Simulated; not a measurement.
# Si₂Ge (singlet): wave-function methods side by side at a displaced geometry (v1), cc-pVDZ

How much of the correlation energy of Si₂Ge (singlet) does each wave-function method recover here?

Program: an electronic-structure code, Gaussian basis. Level of theory: cc-pVDZ, core rule «outside noble gas», up to 24 orbitals frozen. These are calculated values, not measurements.

Plan: UHF; CCSD(T) on RHF; CCSD(T) on UHF; BCCD(T) on RHF; CISD; CCSDT(Q) on RHF; CCSDT(Q) on UHF; CASSCF and MRCISD+Q, 8 electrons in 8 orbitals; CASSCF and NEVPT4(SD), 8 electrons in 8 orbitals; CASSCF and NEVPT2, 8 electrons in 8 orbitals.

14 further runs of the same task are left out: 7 that didn't finish, 7 set aside as unsound or not needed. Runs told in other sessions of the task aren't counted.

### Step 1. The geometry

The geometry is a PBE0/def2-TZVP stationary point (not a proven minimum) with its atoms shifted at random (size 0.040 Å). No spin-orbit coupling is included. The filled d shell of Ge may be among the frozen orbitals whatever the setting's name suggests.

3 atoms, charge 0, spin multiplicity 1.

Atoms are counted from 1 here; the program's logs count them from 0.

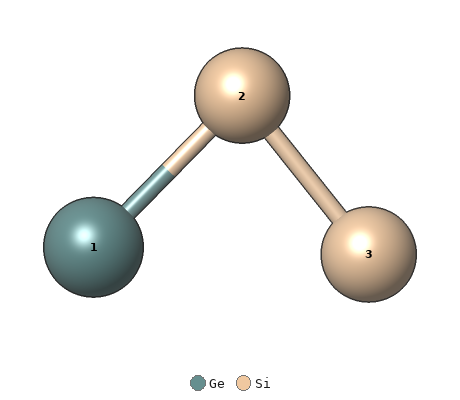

The structure; germanium teal, silicon light orange; atoms are numbered from 1 in the order of the file.

In the tables R marks a restricted determinant and U an unrestricted one; 'frontier' is the active space of 8 electrons in 8 orbitals; energies count from the table's Hartree-Fock row.

### Step 2. UHF

Contents of in.yaml:

```yaml
crystal:
  periodic: [false, false, false]
  atoms:
    - {symbol: Ge, position_ang: [-0.010095, -0.181008, 1.011791]}
    - {symbol: Si, position_ang: [-0.010928, 1.162102, -0.775503]}
    - {symbol: Si, position_ang: [0.037036, -0.693945, -1.841381]}
basis:
  gaussian: {orbitals: cc-pVDZ}
magnetization: {spin_polarized: true, initial_magnetization: 0}
hamiltonian: {xc: hf}
output: {orbitals: {seedname: orbitals}}
```

Started as:

```sh
> dft run in.yaml --threads 1 --pin off --events-out ev --progress --plain --max-ram 2393MiB
```

Output:

```text
Functional definition: HF
  name "HF"
  cite "Fock, Z. Phys. 61, 126 (1930) doi:10.1007/BF01340294"
  parent pbe
  exchange = exact_x
  correlation = 0
699 factors; integrals over basis functions are off by at most 8.3e-4 eV
mean field evaluation 1: about -72193.7823 eV, gradient 6.1e0 eV
mean field evaluation 2: about -72193.9610 eV, gradient 6.1e0 eV
mean field evaluation 4: about -72194.4665 eV, gradient 1.6e0 eV
mean field evaluation 8: about -72194.5236 eV, gradient 2.7e-1 eV
mean field evaluation 16: about -72194.5299 eV, gradient 1.7e-5 eV
mean field evaluation 32: about -72194.6289 eV, gradient 7.2e-1 eV
mean field evaluation 64: about -72194.6585 eV, gradient 2.2e-1 eV
mean field evaluation 96: about -72194.6345 eV, gradient 6.1e-2 eV
mean field evaluation 128: about -72194.3722 eV, gradient 1.9e0 eV
mean field evaluation 160: about -72194.6348 eV, gradient 2.4e-1 eV
mean field evaluation 192: about -72194.6419 eV, gradient 6.5e-2 eV
mean field evaluation 224: about -72190.4041 eV, gradient 1.2e1 eV
mean field evaluation 256: about -72194.3227 eV, gradient 1.7e0 eV
mean field evaluation 288: about -72194.5859 eV, gradient 1.6e-1 eV
mean field evaluation 320: about -72194.5367 eV, gradient 4.8e-1 eV
mean field evaluation 352: about -72194.6463 eV, gradient 1.3e-1 eV
mean field evaluation 384: about -72194.6651 eV, gradient 1.1e-5 eV
mean field -72194.66510989 eV, -2653.1050074870 hartree, gradient 1.1e-5 eV, S^2 0.810233; 7 other end points of the search recorded, 0 dependent functions left out
reference -72194.66510989 eV, -2653.1050074870 hartree; 30, 30 occupied and 33, 33 virtual orbitals, 699 factors
Total energy: -72194.66510989 eV, -2653.1050074870 hartree
```

Run time: 12 s. Hardware: 1 thread of Arm Neoverse V2, shared host.

From the report: ⟨S²⟩ of the determinant 0.810 (pure singlet: 0.00). The determinant of HF (⟨S²⟩ 0.81) is far from a pure spin state, so its energy mixes those of several spin states; that is harmless only where they are near-degenerate.

The unrestricted solution breaks the spin symmetry, so the restricted determinant is unstable here.

### Step 3. CCSD(T) on RHF

in.yaml, as its differences from that of step 2:

```diff
@@ -8,4 +8,3 @@
   gaussian: {orbitals: cc-pVDZ}
-magnetization: {spin_polarized: true, initial_magnetization: 0}
-hamiltonian: {xc: hf}
-output: {orbitals: {seedname: orbitals}}
+magnetization: {spin_polarized: false}
+correlation: {method: ccsd_t, electrons: outside_noble_gas}
```

The command is unchanged.

Output (excerpt; [...] marks lines left out):

```text
Functional definition: HF
  name "HF"
  cite "Fock, Z. Phys. 61, 126 (1930) doi:10.1007/BF01340294"
  parent pbe
[...]
699 factors; integrals over basis functions are off by at most 8.3e-4 eV
[...]
mean field -72194.52986847 eV, -2653.1000374563 hartree, gradient 2.2e-6 eV, S^2 0.000000; 0 other end points of the search recorded, 0 dependent functions left out; unrestricted orbitals would lower it
24 core orbitals not correlated: weight in the atoms' cores, before any rotation towards them, 1.000 or more for the frozen orbitals, at most 0.000 for the correlated occupied ones
reference -72194.52986847 eV, -2653.1000374563 hartree; 6, 6 occupied and 33, 33 virtual orbitals, 699 factors
second order -6.85253786 eV of doubles, -0.00000000 eV of singles
cycle   1  -7.07138526 eV  change   -2.2e-1 eV  update   1.2e-1
[...]
cycle  15  -7.52085407 eV  change    1.0e-5 eV  update   6.5e-6
perturbative correction -0.57750946 eV, -0.0212230813 hartree
Total energy: -72202.62823200 eV, -2653.3976468268 hartree
```

Run time: 2.1 s. Hardware: 1 thread of Arm Neoverse V2, shared host.

From the report: correlation -8.0984 eV; T1 0.031; largest double amplitude 0.10.

### Step 4. CCSD(T) on UHF

in.yaml, as its differences from that of step 3:

```diff
@@ -8,3 +8,3 @@
   gaussian: {orbitals: cc-pVDZ}
-magnetization: {spin_polarized: false}
+magnetization: {spin_polarized: true, initial_magnetization: 0}
 correlation: {method: ccsd_t, electrons: outside_noble_gas}
```

Launched as before.

Output (excerpt; [...] marks lines left out):

```text
Functional definition: HF
  name "HF"
  cite "Fock, Z. Phys. 61, 126 (1930) doi:10.1007/BF01340294"
  parent pbe
[...]
699 factors; integrals over basis functions are off by at most 8.3e-4 eV
[...]
mean field -72194.66510989 eV, -2653.1050074870 hartree, gradient 2.6e-6 eV, S^2 0.810230; 25 other end points of the search recorded, 0 dependent functions left out
determinant -72194.66510989 eV, -2653.1050074870 hartree, with singles and doubles -72201.96082788 eV, -2653.3731201777 hartree
determinant -72193.69596284 eV, -2653.0693919898 hartree, with singles and doubles -72200.44051726 eV, -2653.3172497931 hartree
determinant -72193.48041514 eV, -2653.0614707578 hartree, with singles and doubles -72200.66149399 eV, -2653.3253705381 hartree
determinant -72193.44905080 eV, -2653.0603181396 hartree, with singles and doubles -72200.11170604 eV, -2653.3051662037 hartree
[...]
determinant -72192.44490529 eV, -2653.0234164727 hartree, with singles and doubles -72198.80460508 eV, -2653.2571311294 hartree
determinant -72192.37470330 eV, -2653.0208365972 hartree, with singles and doubles -72198.76632164 eV, -2653.2557242387 hartree
determinant -72194.52986847 eV, -2653.1000374563 hartree, with singles and doubles -72202.05042825 eV, -2653.3764129308 hartree
24 core orbitals not correlated: weight in the atoms' cores, before any rotation towards them, 1.000 or more for the frozen orbitals, at most 0.000 for the correlated occupied ones
reference -72194.66510989 eV, -2653.1050074870 hartree; 6, 6 occupied and 33, 33 virtual orbitals, 699 factors
second order -6.16930430 eV of doubles, -0.00000000 eV of singles
cycle   1  -7.29857034 eV  change   -2.9e-3 eV  update   1.4e-2
[...]
cycle  13  -7.35501723 eV  change    8.9e-6 eV  update   7.6e-6
perturbative correction -0.55562626 eV, -0.0204188884 hartree
Total energy: -72202.57575338 eV, -2653.3957182732 hartree
```

Wall time 72 s (1 thread of Arm Neoverse V2, shared host).

From the report: ⟨S²⟩ of the determinant 0.810 (pure singlet: 0.00); correlation -7.9106 eV; T1 0.101; largest double amplitude 0.10. The determinant of CCSD(T) (⟨S²⟩ 0.81) is far from a pure spin state, so its energy mixes those of several spin states; high orders of coupled cluster remove much of that, low ones don't.

### Step 5. BCCD(T) on RHF

in.yaml, as its differences from that of step 4:

```diff
@@ -8,3 +8,3 @@
   gaussian: {orbitals: cc-pVDZ}
-magnetization: {spin_polarized: true, initial_magnetization: 0}
-correlation: {method: ccsd_t, electrons: outside_noble_gas}
+magnetization: {spin_polarized: false}
+correlation: {method: bccd_t, electrons: outside_noble_gas}
```

Launched as before.

Output (excerpt; [...] marks lines left out):

```text
Functional definition: HF
  name "HF"
  cite "Fock, Z. Phys. 61, 126 (1930) doi:10.1007/BF01340294"
  parent pbe
[...]
699 factors; integrals over basis functions are off by at most 8.3e-4 eV
[...]
mean field -72194.52986847 eV, -2653.1000374563 hartree, gradient 2.2e-6 eV, S^2 0.000000; 0 other end points of the search recorded, 0 dependent functions left out; unrestricted orbitals would lower it
24 core orbitals not correlated: weight in the atoms' cores, before any rotation towards them, 1.000 or more for the frozen orbitals, at most 0.000 for the correlated occupied ones
reference -72194.52986847 eV, -2653.1000374563 hartree; 6, 6 occupied and 33, 33 virtual orbitals, 699 factors
second order -6.85253786 eV of doubles, -0.00000000 eV of singles
cycle   1  -7.09435155 eV  change   -2.4e-1 eV  update   1.2e-1
[...]
cycle  16  -7.49189943 eV  change   -2.1e-7 eV  update   5.3e-6
perturbative correction -0.61301341 eV, -0.0225278273 hartree
Total energy: -72202.63478131 eV, -2653.3978875096 hartree
```

It took 2.3 s on 1 thread of Arm Neoverse V2, shared host.

From the report: correlation -8.1049 eV; largest double amplitude 0.10.

### Step 6. CISD

in.yaml, as its differences from that of step 5:

```diff
@@ -8,3 +8,2 @@
   gaussian: {orbitals: cc-pVDZ}
-magnetization: {spin_polarized: false}
-correlation: {method: bccd_t, electrons: outside_noble_gas}
+correlation: {active_space: {ras: {orbitals: [6, 0, 33], electrons: 12, max_holes: 2, max_particles: 2}, fixed_orbitals: true}}
```

Same command.

Output:

```text
Functional definition: HF
  name "HF"
  cite "Fock, Z. Phys. 61, 126 (1930) doi:10.1007/BF01340294"
  parent pbe
  exchange = exact_x
  correlation = 0
699 factors; integrals over basis functions are off by at most 8.3e-4 eV
mean field evaluation 1: about -72193.7823 eV, gradient 8.6e0 eV
mean field evaluation 2: about -72193.9610 eV, gradient 8.6e0 eV
mean field evaluation 4: about -72194.4665 eV, gradient 2.3e0 eV
mean field evaluation 8: about -72194.5282 eV, gradient 2.0e-1 eV
mean field evaluation 16: about -72194.5299 eV, gradient 2.2e-6 eV
mean field -72194.52986847 eV, -2653.1000374563 hartree, gradient 2.2e-6 eV, S^2 0.000000; 0 other end points of the search recorded, 0 dependent functions left out
reference -72194.52986847 eV, -2653.1000374563 hartree; 30, 30 occupied and 33, 33 virtual orbitals, 699 factors
state -72201.06350079 eV, -2653.3401440155 hartree
Total energy: -72201.06350079 eV, -2653.3401440155 hartree
```

Wall time 1.6 s (1 thread of Arm Neoverse V2, shared host).

From the report: 28,953 determinants.

(Continued in part 2 of 2.)
